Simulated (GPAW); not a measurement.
# Near-edge structure at the Cu L₃ edge of YCu (Pm-3m), part 3 of 3

Aim: the near-edge shape at the Cu L₃ edge of YCu (Pm-3m), and what the core hole does to it.

GPAW 26.7.0; X-ray absorption from dipole matrix elements to empty bands, plane-wave PAW LDA.

So far. Step 5 (Spectrum with XCH, Cu atom 2): The total-energy difference is 937.87 eV. Two terms are added: -2.03 eV, since the hole is spin-paired here and a spin-polarised one costs that much less in the free atom (computed apart); −6.53 eV, a third of the tabulated L₂–L₃ splitting, since the scalar-relativistic hole is their mean. The photon energy is then 929.30 eV. The tabulated edge of the element is 932.7 eV. The functional leaves an error of a few eV in such absolute values.

### Step 8. Spectrum with XCH, Cu atom 2

A smaller cell brings the holes closer; here they are 3.5 Å apart.

Changed against the first core-hole run: supercell atoms from 8 to 2; the field's mesh follows (5×5×5 to 7×7×7).

xas.py reads:

```python
import numpy as np
from ase import Atoms
from ase.parallel import parprint, paropen
from gpaw import GPAW, PW, FermiDirac, Mixer, MixerDif, setup_paths
from gpaw.test import gen
setup_paths.insert(0, '.')
gen('Cu', name='fch2p', xcname='LDA', corehole=(2, 1, 1), write_xml=True)
from gpaw.mpi import world
world.barrier()

atoms = Atoms('YCu',
    cell=[[3.45811539, 0, 0],
     [0, 3.45811539, 0],
     [0, 0, 3.45811539]],
    scaled_positions=[[0, 0, 0],
     [0.5, 0.5, 0.5]],
    pbc=True)
atoms.calc = calc = GPAW(legacy_gpaw=True, mode=PW(430, force_complex_dtype=True), xc='LDA', setups={1: 'fch2p'},
    kpts={'size': (7, 7, 7), 'gamma': True}, occupations=FermiDirac(0.1),
    charge=-1, mixer=Mixer(0.1, 5, 50), maxiter=150,
    convergence={'density': 0.0001, 'eigenstates': 1e-6}, txt='scf.txt')
energy = atoms.get_potential_energy() + calc.get_reference_energy()
ef = calc.get_fermi_level()
out = dict(energy=energy, fermi=ef, forces=atoms.get_forces().tolist())
parprint(f'all-electron energy {energy:.4f} eV, Fermi level {ef:.4f} eV')
ev = np.array([[calc.get_eigenvalues(k, s) for k in range(len(calc.get_ibz_k_points()))] for s in range(calc.get_number_of_spins())])
out['homo'], out['lumo'], out['counts'] = ev[ev < ef].max(), ev[ev > ef].min(), sorted(set((ev < ef).sum((0, 2)).tolist()))
out['filled'] = (ev[:, 0] < ef).sum(1).tolist()

from ase.units import Ha
from gpaw.xas import dipole_matrix_elements
nb = int(calc.get_number_of_electrons() / 2) + 33
top = nb
nscf = calc.fixed_density(kpts={'size': (9, 9, 9), 'gamma': True},
    convergence={'eigenstates': 1.0}, txt='nscf.txt')
nscf.diagonalize_full_hamiltonian(nbands=nb)
cell = atoms.cell.array
ops = [cell.T @ U.T @ np.linalg.inv(cell.T) for U in nscf.wfs.kd.symmetry.op_scc]
E = np.arange(-6, 34, 0.1)
fwhm = np.interp(E, [4, 25], [0.9, 3.5])
Y, X, zero, highest = 0, 0, 1e9, 1e9
for spin in range(nscf.get_number_of_spins()):
    wfs = nscf.wfs
    mine = wfs.bd.get_slice()  # this rank's bands
    A = dipole_matrix_elements(wfs.setups[1])
    eps = np.zeros((wfs.kd.nibzkpts, nb))
    d = np.zeros((3, A.shape[1], wfs.kd.nibzkpts, nb), complex)
    for kpt in wfs.kpt_u:
        if kpt.s == spin and 1 in kpt.P_ani:
            eps[kpt.k, mine] = kpt.eps_n * Ha
            d[:, :, kpt.k, mine] = (kpt.weight * wfs.nspins / 2) ** 0.5 * np.inner(A, kpt.P_ani[1])
    world.sum(eps)
    world.sum(d)
    T = np.einsum('amkn,bmkn->abkn', d, d.conj()).real
    T = sum(np.einsum('ai,ijkn,bj->abkn', R, T, R) for R in ops) / len(ops)
    empty = eps > ef
    zero, highest = min(zero, eps[empty].min()), min(highest, eps[:, top - 1].min())
    lines = [(eps, T, empty)] if spin == 0 else lines + [(eps, T, empty)]
for eps, T, empty in lines:
    f = np.einsum('aakn->akn', T).reshape(3, -1)
    x = eps.ravel() - zero
    w = np.interp(x, E, fwhm) / 2.35482
    g = np.exp(-0.5 * ((E[:, None] - x) / w) ** 2) / (w * (2 * np.pi) ** 0.5)
    Y = Y + (f * empty.ravel()) @ g.T
    X = X + (f * ~empty.ravel()) @ g.T
out.update(E=E.round(2).tolist(), xas=Y.tolist(), xes=X.tolist(), zero=zero, valid=highest - zero, nk=len(eps), nb=nb)
for i in range(0, len(E), 10):
    parprint(f'{E[i]:7.2f}', *(f'{v:10.3e}' for v in Y[:, i]))
import json
with paropen('out.json', 'w') as f:
    json.dump(out, f)
```

Command:

```bash
OMP_NUM_THREADS=1 mpirun -n 4 gpaw python xas.py
```

Numbers of over 12 decimals in the logs are rounded to 6 here.

Log:

```text
Input parameters:
  charge: -1
  convergence: {density: 0.0001,
                eigenstates: 1e-06}
  kpts: {gamma: True,
         size: (7, 7, 7)}
  maxiter: 150
  mixer: {backend: pulay,
          beta: 0.1,
          method: separate,
          nmaxold: 5,
          weight: 50}
  mode: {ecut: 430.0,
         force_complex_dtype: True,
         name: pw}
  occupations: {fixmagmom: False,
[...]
*d    :     0.235492
--------------------------------

Diagonalizing with gridspacing h=0.050

state   all-electron     PAW
-------------------------------
4s:      -0.509468    -0.509609
4p:      -0.289416    -0.289516
3d:      -0.764508    -0.764965
*f:                   -0.018941
-------------------------------
all-electron energy -136011.3782 eV, Fermi level 7.6786 eV
[...]
32.00  4.992e-05  4.992e-05  4.992e-05
  33.00  4.912e-05  4.912e-05  4.912e-05
[key lines of the parts left out:]
Converged after 18 iterations.
Dipole moment: (-0.000000, -0.000000, -0.000000) |e|*Ang
Free energy:    -17.479213
Fermi level: 7.67864
```

Wall time 18 s (4 MPI ranks of Intel Xeon Platinum 8488C (Sapphire Rapids), shared host); peak memory 0.25 GiB; 72 s of CPU time.

These settings depart from the first run's and aren't meant as converged.

Against the first run the r.m.s. difference is 6 %. The highest intensity below 24 eV goes from 3.2 eV (1.42) to 3.2 eV (1.51).

| E (eV) | first run | this run |
| --- | --- | --- |
| -2.0 | 0.00 | 0.00 |
| -0.5 | 0.11 | 0.11 |
| 1.0 | 0.61 | 0.58 |
| 2.5 | 1.00 | 0.93 |
| 4.0 | 0.77 | 0.78 |
| 5.5 | 0.39 | 0.28 |
| 7.0 | 0.50 | 0.57 |
| 8.5 | 0.99 | 1.14 |
| 10.0 | 1.25 | 1.14 |
| 11.5 | 1.22 | 1.15 |
| 13.0 | 1.11 | 1.10 |
| 14.5 | 1.11 | 1.17 |
| 16.0 | 1.17 | 1.15 |
| 17.5 | 1.20 | 1.30 |
| 19.0 | 1.39 | 1.40 |
| 20.5 | 1.21 | 1.16 |
| 22.0 | 1.08 | 1.08 |
| 23.5 | 1.07 | 1.09 |
| 25.0 | 1.08 | 1.11 |
| 26.5 | 1.15 | 1.18 |
| 28.0 | 1.24 | 1.25 |
| 29.5 | 1.23 | 1.22 |
| 31.0 | 1.13 | 1.12 |

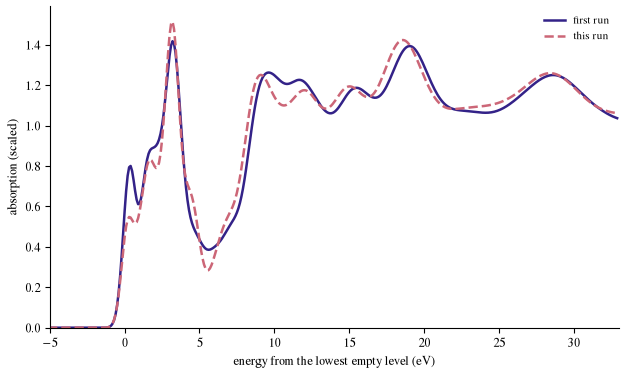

This run beside the first core-hole run.

### Step 9. With and without the hole

Both curves are counted from their own zero, so only the shift of weight within the empty states shows.

| E (eV) | no hole | XCH |
| --- | --- | --- |
| -2.0 | 0.00 | 0.00 |
| -1.0 | 0.01 | 0.01 |
| 0.0 | 1.44 | 0.58 |
| 1.0 | 1.60 | 0.61 |
| 2.0 | 1.21 | 0.89 |
| 3.0 | 1.65 | 1.35 |
| 4.0 | 1.43 | 0.77 |
| 5.0 | 0.52 | 0.44 |
| 6.0 | 0.31 | 0.40 |
| 7.0 | 0.46 | 0.50 |
| 8.0 | 0.61 | 0.73 |
| 9.0 | 0.94 | 1.20 |
| 10.0 | 1.12 | 1.25 |
| 11.0 | 1.01 | 1.21 |
| 12.0 | 0.97 | 1.22 |
| 13.0 | 0.90 | 1.11 |
| 14.0 | 0.82 | 1.07 |
| 15.0 | 0.88 | 1.17 |
| 16.0 | 0.94 | 1.17 |
| 17.0 | 0.89 | 1.14 |
| 18.0 | 0.94 | 1.28 |
| 19.0 | 1.04 | 1.39 |
| 20.0 | 1.01 | 1.30 |
| 21.0 | 0.89 | 1.14 |
| 22.0 | 0.82 | 1.08 |
| 23.0 | 0.80 | 1.07 |
| 24.0 | 0.78 | 1.06 |
| 25.0 | 0.78 | 1.08 |
| 26.0 | 0.80 | 1.12 |
| 27.0 | 0.83 | 1.18 |
| 28.0 | 0.88 | 1.24 |
| 29.0 | 0.90 | 1.25 |
| 30.0 | 0.88 | 1.20 |
| 31.0 | 0.83 | 1.13 |
| 32.0 | 0.78 | 1.07 |

With each curve scaled to its own mean, the area from −2 to 6 eV with the hole is 4.9 against 8.2, and the centre of weight from −1 to 20 eV moves by +2.0 eV (first and strongest maxima below 20 eV: 0.5 eV (2.61), 3.5 eV (2.14) and 9.9 eV (1.12) without the hole, 0.4 eV (0.80), 3.2 eV (1.42), 9.6 eV (1.26) and 19.0 eV (1.39) with it): the near-edge weight falls against the higher-lying part.

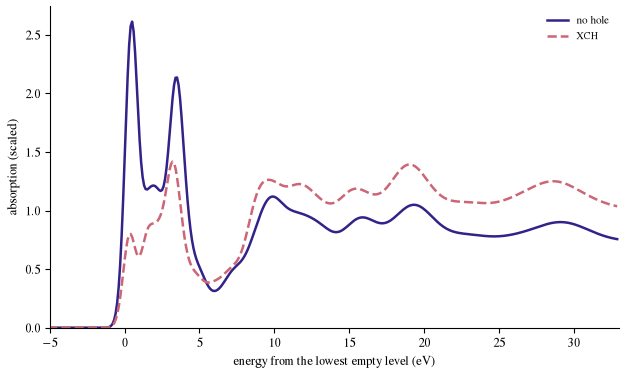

The Cu L₃ edge with and without the core hole, each from its own zero; the highest intensity below 24 eV lies at 3.2 eV with the hole.

### Step 10. Results

```
absorber and edge                               : Cu L₃, atom 2 of the ground-state input (counted from 1)
surroundings                                    : 8 Y at 2.99 Å and 6 Cu at 3.46 Å (cube and octahedron, as in bcc, site symmetry m-3m)
highest intensity below 24 eV                   : 3.2 eV above the zero, height 1.42
photon energy of the zero, with the added terms : 929.3 eV (raw 937.9 eV; uncertain by a few eV)
```

**Reading.** The Cu L₃ edge of atom 2, with 8 Y at 2.99 Å and 6 Cu at 3.46 Å (cube and octahedron, as in bcc, site symmetry m-3m), has its highest intensity of the first 24 eV at 3.2 eV above the zero, near 933 eV in photon energy (uncertain by a few eV), 1.4 times the mean level of the first 20 eV (Gaussian full width 0.9 eV up to 4 eV, rising linearly to 3.5 eV at 25 eV). With each curve scaled to its own mean, the area from −2 to 6 eV with the hole is 4.9 against 8.2, and the centre of weight from −1 to 20 eV moves by +2.0 eV (first and strongest maxima below 20 eV: 0.5 eV (2.61), 3.5 eV (2.14) and 9.9 eV (1.12) without the hole, 0.4 eV (0.80), 3.2 eV (1.42), 9.6 eV (1.26) and 19.0 eV (1.39) with it): the near-edge weight falls against the higher-lying part. Changing the core hole from full to half alters the shape by 17 % r.m.s., a modest effect on the whole. A cell with holes 3.5 Å apart changes the curve by 6 % r.m.s. (6 % after the best shift). Only the L₃ part is meant: spin–orbit coupling of the core level isn't computed and the L₂ copy isn't added. The holes are only 6.0 Å apart, so the shape is probably not converged with cell size; no larger cell was run here. Lifetime broadening is put in by hand, and intensities beyond about 20 eV depend on it and on the partial waves. The structure is a computed Materials Project entry and may be a hypothetical form.

[Banner, clock and machine lines of the logs are left out without a mark of their own.]

[Logs are printed without paths, hosts, clocks, repeated set-up lines and the standing remarks that a program may print on its own settings, such as how far it seeks lower states.]

[Hosts, paths, dates, database ids (printed as entryN), source tags and the programs' standing remarks are cut or masked in the printed files.]

[Lists of maxima count a maximum above −3 eV only where it reaches 4 % of the highest in the window and stands out from its surroundings by 2 % of it (1.5 % where it reaches 55 %); shoulders and weaker maxima are passed over, and of the rest the first, up to two pre-edge ones and the few strongest are named.]
